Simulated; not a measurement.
# CdCl₂: absorption of a single sheet

A sheet of CdCl₂, a = 3.904 Å in the plane. Its cell was built from a single layer of CdBr₂, with all Br replaced by Cl. The run used r²SCAN, for independent particles, on a mesh of 15 × 15 × 1 k-points, with Gaussian lines of 0.08 eV full width, widened afterwards by a Gaussian of 0.20 eV. The curve is for a free sheet in a vacuum, with light falling on it at a right angle.

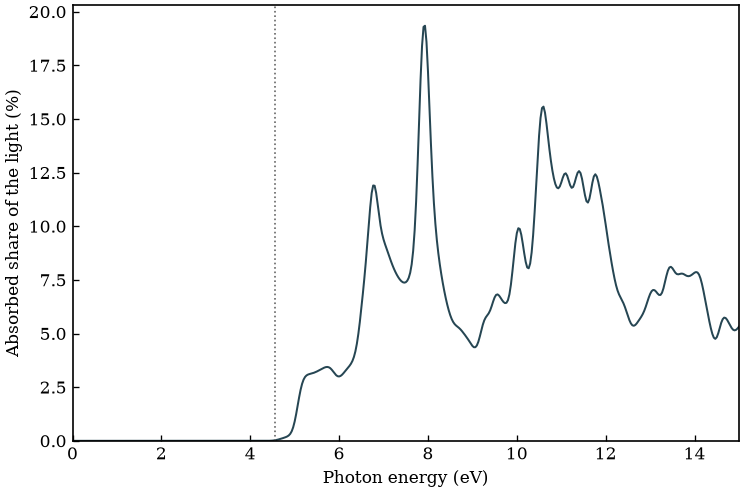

The dotted line marks the smallest vertical gap on the mesh, 4.56 eV. In the range drawn absorption is strongest at 7.9 eV, where the sheet takes up 19.3 % of the light. The first maximum lies at 5.7 eV with 3.4 %.

The attraction between electron and hole, which binds excitons especially strongly in sheets, is left out. Local fields are left out too. r²SCAN as a rule gives too small a gap, which the missing attraction, strong in sheets, offsets in part. Whether the sheet is stable in this form isn't tested.

Unless a measurement is named, the values are calculated.

Cost of the run (SCF and optical response, r2SCAN, CdCl2, 3 atoms, k-mesh 8×8×1, cutoff 500 eV, dense mesh 15×15×1): 41 s of wall time on 4 threads of Intel Xeon Platinum 8375C at 2.90GHz (Ice Lake), shared host.
